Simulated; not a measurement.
# Formation energy of V_S(1) in SrAl₂S₄

An S vacancy (V_S(1)) in SrAl₂S₄ (Cccm), in a supercell of 56 atoms. The total energies were computed with PBEsol. The number in brackets tells inequivalent sites apart, in the order of the run's input. Formation energies are given with chemical potentials of the pure elements. For S this is the S-rich limit, where the defect costs the most; other conditions shift all charge states alike. Each straight piece belongs to one charge state, whose charge is the slope; dots mark the transition levels.

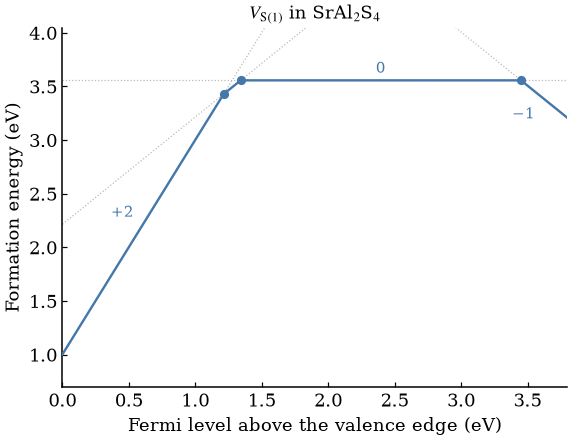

## Exercises

1. Which charge state is the lowest with the Fermi level 3.0 eV above the valence edge, and what does the defect cost there?
2. Where is the level ε(+2/+1)?
3. Does it act as a donor or an acceptor when the Fermi level is in the middle of the gap?

## Answers

1. 0, at 3.56 eV.
2. 1.21 eV above the valence edge, which is 2.59 eV below the conduction edge.
3. Neither: it is neutral there.

Charge states from +2 to −1 were run. The corrections for finite cell size reach 0.43 eV. The gap of 3.80 eV is that of PBEsol, which is as a rule too small; with a hybrid functional levels can move by an eV or more too. The host's structure is taken as given; whether SrAl₂S₄ has it at room conditions isn't tested.

Measured cost of this study's runs, whether or not they are used above, all on 4 threads of Arm Neoverse V1, shared host:

| run | level | formula | atoms | charge | k-mesh | cutoff | runs | wall time |
| --- | --- | --- | --- | --- | --- | --- | --- | --- |
| relaxation of atoms | PBEsol, spin-polarised | Sr8Al16S31 | 55 | -1 | 1×1×1 | 420 eV | 1 | 3.8 min |
| relaxation of atoms | PBEsol | Sr8Al16S31 | 55 | 0 | 1×1×1 | 420 eV | 1 | 65 s |
| relaxation of atoms | PBEsol, spin-polarised | Sr8Al16S31 | 55 | +1 | 1×1×1 | 420 eV | 1 | 5.2 min |
| relaxation of atoms | PBEsol | Sr8Al16S31 | 55 | +2 | 1×1×1 | 420 eV | 1 | 1.8 min |
| relaxation of atoms | PBEsol | SrAl2S4 | 28 | 0 | 1×1×2 | 420 eV | 1 | 9.2 s |
| SCF and bands | PBEsol | SrAl2S4 | 14 | 0 | 6×6×3 | 420 eV | 2 | 2.3 min each |
| SCF and fields at the nuclei, from a saved state | PBEsol, spin-polarised | Sr8Al16S31 | 55 | -1 | 2×2×2 | 420 eV | 1 | 3.1 min |
| SCF, from a saved state | PBEsol | Sr8Al16S31 | 55 | 0 | 2×2×2 | 420 eV | 4 | 71 to 86 s each |
| SCF and fields at the nuclei, from a saved state | PBEsol, spin-polarised | Sr8Al16S31 | 55 | +1 | 2×2×2 | 420 eV | 1 | 2.8 min |
| SCF, from a saved state | PBEsol | Sr8Al16S31 | 55 | +2 | 2×2×2 | 420 eV | 1 | 88 s |
| SCF | PBEsol | SrAl2S4 | 28 | 0 | 2×2×4 | 420 eV | 1 | 26 s |
| place-levels (post-processing) | PBEsol | Sr8Al16S31 | 55 | 0 | – | – | 1 | 0.49 s |

Each time is that of one step. Some steps read the files of earlier runs, which need not all be listed here.
